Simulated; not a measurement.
# AlN (P6_3mc): F_N, q = +2, part 2 of 2

Wanted: the geometry of F_N at charge +2 in AlN (P6_3mc), and the states that it brings. We take a cell of 72 host atoms with 1 N taken out and 1 F put in.

Plane-wave PAW DFT, r2SCAN; relaxation and single points of a defect supercell at fixed charge in a uniform background.

So far: Set-up; Relaxation, r2SCAN.

**3. Single point on the relaxed structure**

Level of this step: plane-wave PAW DFT, r2SCAN; single point of a charged defect supercell on the structure relaxed with r2SCAN; PAW set soft_1.

The relaxed structure is kept and the sampling changed to a 2×2×2 shifted mesh. This run also reports how far each state near the gap is spread.

The sampling is now a 2×2×2 shifted mesh.

Input file qp2.point/input.yaml:

```yaml
crystal:
  checkpoint: "../qp2.relax.run"
  host: checkpoint
total_charge: 2
basis:
  ecutwfc: 500
  xc_grid: 2
hamiltonian:
  xc: r2scan
  pseudopotentials: { kind: paw, paw: { folder: soft_1 } }
kpoints:
  mp_grid: { grid: [2, 2, 2], shift: [0.5, 0.5, 0.5] }
scf:
  occupations: { method: fermi_dirac, width: 0.01 }
  max_iter: 80
output:
  forces: true
  eigenvalues: true
  charged_corrections:
    epsilon: [4.49, 4.49, 4.72]
    static_epsilon: [8.15, 8.15, 9.65]
    defect_position: [0.555556, 0.444444, 0.440398]
  eigenstates: { localisation: true }
  populations: true
  band_densities: [{ bands: [v1, v1] }, { bands: [c1, c1] }]
  write_density: true
  write_potential: true
  volumetric_format: npy
checkpoint:
  read: "../qp2.relax.run"
  write: "../qp2.point.run"
  compress: false
  write_wavefunctions: false
  write_every: 100000
```

The run is started by

```bash
$ dft run input.yaml --threads 4 --pin off --max-ram 7536MiB --backend cpu --events-out ev --progress --plain --runs-dir out
```

Numbers of over 12 decimals in the logs are rounded to 6 here.

Output:

```text
[...]
crystal.checkpoint: the structure is that of <dir>, a `relax` run, at its step 12: its result, under r2scan at a charge of 2 e; 72 atoms read, 0 with a starting moment; crystal.structure_sha256 for this input is
[...]
Crystal: 72 atoms, lattice volume = 748.907 Å³
Basis set: ecut = 500 eV, 18913 PW (Γ), exchange–correlation on 144×144×150 points (8 copies of the dense FFT grid, shifted against one another)
Bands: 216, of which v1, the nominal top of the filled ones, is band 144 counted from 1 (143 counted from 0)
Symmetry: 1 space group operations
[...]
k-points: 4 of 8 (time reversal used)
[...]
SCF iter   6: F=-33866.341894 eV  HF=-33866.341894 eV  |F-HF|=1.15e-8  |Δ(HF+E_count)|=   3.35e-7  Δρ=2.70e-6  dr2=3.74e-8  dr2_τ=3.68e-9  ethr=3.47e-11  ⟨swp⟩=9.2  Hψ=5531  notcnv=0
SCF 1 converged in 6 iterations: F = -33866.341894 eV  dr2 = 3.74e-8
[...]
SCF converged after 6 iterations
Free energy (F): -33866.341894 eV
[...]
Internal energy: -33866.341894 eV  (E = F + TS)
E sigma→0 (E₀):  -33866.341894 eV
Fermi energy:    9.190165 eV
[...]
--- Forces (eV/Å), atoms counted from 1 ---
  atom   1  Al     0.01906964    -0.01632959    -0.01594236
  atom   2  Al    -0.01944604     0.00911598    -0.02187512
  atom   3  N      0.02546655    -0.00616525     0.01377116
  [... 7 atoms left out ...]
  atom  11  N      0.03883617    -0.00425623     0.03027176
  [... 14 atoms left out ...]
  atom  26  Al    -0.01003505     0.00101936    -0.01048400
  [... 5 atoms left out ...]
  atom  32  N     -0.03117691     0.01954526     0.02336053
  atom  33  Al     0.03289928    -0.01891328    -0.01431901
  atom  34  Al    -0.02801739     0.01599533    -0.03174264
  atom  35  F      0.00632635    -0.00332555     0.01521816
  [... 4 atoms left out ...]
  atom  40  N     -0.03087520     0.01570369     0.01926168
  [... 17 atoms left out ...]
  atom  58  Al    -0.00637570     0.00750407    -0.00915832
  [... 5 atoms left out ...]
  atom  64  N     -0.03315632     0.01817031     0.02213807
  [... 8 atoms left out ...]
  max |Σ_I F_I| component: 2.23e-2 eV/Å
[...]
F Makov-Payne    = n/a  (the rows are of the electrons' constant alone; dft place-levels tells what screens the charge)
[...]
--- Band table (eV) ---
[...]
[... further k-points left out ...]
--- Löwdin populations: 72 sites ---
  site symbol       q [e]
     0     Al      1.8397
     1     Al      1.8440
     2      N      6.0567
  [... 7 atoms left out ...]
    10      N      6.0565
  [... 14 atoms left out ...]
    25     Al      1.7764
  [... 5 atoms left out ...]
    31      N      6.0536
    32     Al      1.8162
    33     Al      1.7763
    34      F      7.4295
  [... 4 atoms left out ...]
    39      N      6.0537
  [... 17 atoms left out ...]
    57     Al      1.7764
  [... 5 atoms left out ...]
    63      N      6.0536
  [... 8 atoms left out ...]
  spilling = 0.008234 (of n_electrons = 288.000000)
--- Band densities, each state counted as filled ---
  window                                       electrons  max residual (eV)  cut levels
  bands: [v1, v1]                               2.000000             2.1e-9           0
  bands: [c1, c1]                               2.000000             1.1e-4           0
```

It took 75 s on 4 threads of Arm Neoverse V1, shared host; peak memory 3.9 GiB; 5 min of CPU time.

In the SCF lines HF is the Harris–Foulkes energy and dr2 the Hartree energy of the density residual, in eV; the loop may stop once dr2 is under the threshold and the program's other checks hold. Hψ counts applications of the Hamiltonian.

Under r2SCAN at a 2×2×2 shifted mesh the largest force component on this structure is 0.05 eV/Å.

States next to the filling edge at the first k-point, on the run's own zero (eigenstates.tsv). The participation number counts the atoms that a state is spread over, of 72; bands count from 0.

```tsv
spin	band	energy (eV)	occupation	participation	largest share on	share
both	138	6.342	2.00	37.1	N7	0.05
both	139	6.350	2.00	36.3	N63	0.05
both	140	6.467	2.00	43.3	N7	0.04
both	141	6.550	2.00	36.3	N23	0.06
both	142	6.619	2.00	36.1	N23	0.05
both	143	6.708	2.00	38.1	N51	0.05
both	144	11.927	0.00	15.5	F35	0.19
both	145	12.728	0.00	46.7	Al18	0.05
both	146	12.861	0.00	59.7	Al34	0.04
both	147	12.956	0.00	61.2	Al33	0.04
both	148	13.086	0.00	57.9	Al26	0.04
```

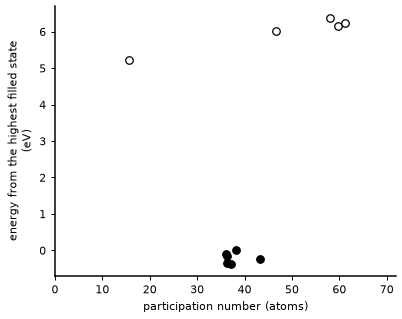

States next to the filling edge at the first k-point: energy against spread. Filled marks are occupied, open marks empty.

Under r2SCAN at the first k-point of a 2×2×2 shifted mesh, the highest filled state is spread over 38 of 72 atoms, and the lowest empty one, 5.22 eV above it, is spread over 16 of 72 atoms.

Löwdin populations of the atoms near the centre, and their excess over far atoms of the same element, which can also hold differences between inequivalent host sites (the log counts sites from 0):

```tsv
atom	distance from the centre (Å)	electrons	excess
F35	0.15	7.429	-
Al34	2.07	1.776	-0.071
Al26	2.08	1.776	-0.070
Al58	2.08	1.776	-0.070
Al33	2.47	1.816	-0.031
N40	3.08	6.054	-0.003
N32	3.08	6.054	-0.003
N64	3.08	6.054	-0.003
```

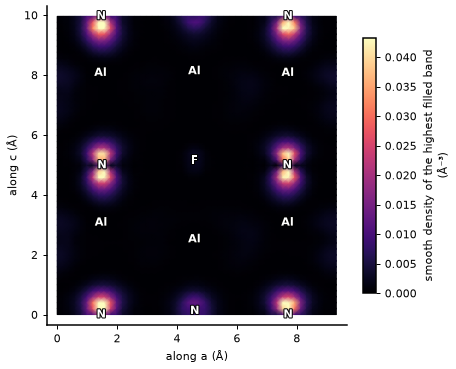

Smooth density of the highest filled band in the ac plane at fractional y = 0.444, through the centre, with atoms of Al and N and F within 0.45 Å of it.

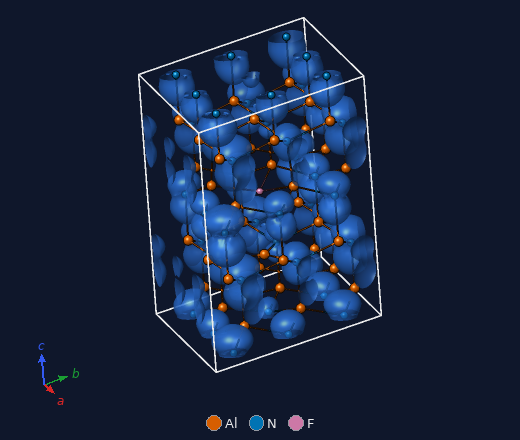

Surface of smooth density of the highest filled band = 0.0053 Å⁻³, which holds about 70 % of the integral of its size.

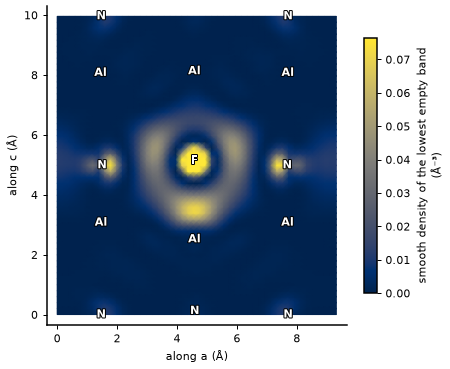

Smooth density of the lowest empty band in the ac plane at fractional y = 0.444, through the centre, with atoms of Al and N and F within 0.45 Å of it.

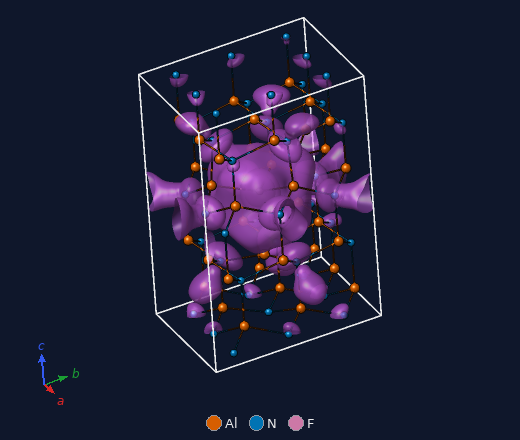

Surface of smooth density of the lowest empty band = 0.0061 Å⁻³, which holds about 70 % of the integral of its size.

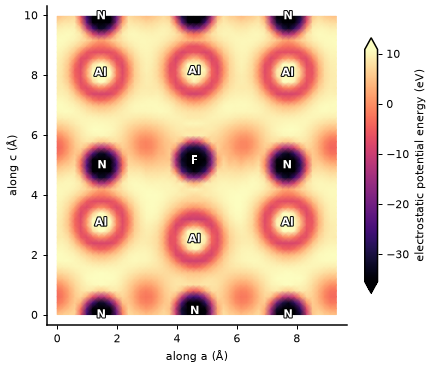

Electrostatic potential energy in the ac plane at fractional y = 0.444, through the centre, with atoms of Al and N and F within 0.45 Å of it. With pseudopotentials it is smooth inside the atoms' cores, unlike the true potential.

From the caveats of place-levels on the r2SCAN run of this state at a 2×2×2 shifted mesh, each cut to its opening words:

- charge +2: it parts from the run at its places by a charge that spreads by about 1.7 Å along one vector (1.4 Å or more is wide), by its potential at epsilon [4.49, 4.49, [...]
- charge +2: its alignment with the host at atomic sites is doubtful: the mean over the far sites moves by -0.0659 eV from their farther parts to their nearer, more than [...]

**4. Summary of results**

| Item | Value |
| --- | --- |
| charge | +2 |
| total moment | none, the run has no spin polarisation |
| energy gained in the first finished relaxation of this state as set up | 4.65 eV, from the randomly displaced start |
| largest displacement from the ideal sites | 0.57 Å |
| neighbours of F35 | Al 2.03, Al 2.03, Al 2.03, Al 2.62, N 2.95, N 2.96, N 2.96, Al 2.99 Å |
| move of F35 off its site | 0.16 Å |
| highest filled state at the first k-point | spread over 38 of 72 atoms |
| lowest empty state at the first k-point | 5.22 eV above it, spread over 16 of 72 atoms |

In words: At charge +2 the cell relaxes by 4.65 eV from its start (a figure that depends in part on that start) in its first finished relaxation; after the last one (r2SCAN) atoms stand up to 0.57 Å from the ideal sites; at the first k-point the highest filled state is spread over 38 of 72 atoms and the lowest empty one lies 5.22 eV above it. place-levels (r2SCAN) holds charge +2 at 0 μB, and puts (+2/+1) at 3.17 eV (no change of the lowest state) above the valence top, with a gap of 4.88 eV. The energy fell by 4.651 eV from the randomly displaced start; against the sites as typed, Al33 ends farthest off, by 0.57 Å, once the mean shift is taken out. Against a neutral run at the same places, place-levels reads the difference in charge as wide (1.70 Å where it is widest against the cell, wide from 1.40 Å); the carrier so read can be that of either run. Keep in mind: r2SCAN makes the gap too small and tends to spread out bound carriers.

[Logs are printed without paths, hosts, clocks, repeated set-up lines and the standing remarks that a program may print on its own settings, such as how far it seeks lower states.]

[Hosts, paths, dates, database ids (printed as entryN), source tags and the programs' standing remarks are cut or masked in the printed files.]

[A defect's name tells the site on which it was built; relaxed atoms can leave that site.]

[For some hosts the program warned that the k-mesh of the response run may be too coarse for force constants and the static dielectric constant; such warnings are not shown here.]
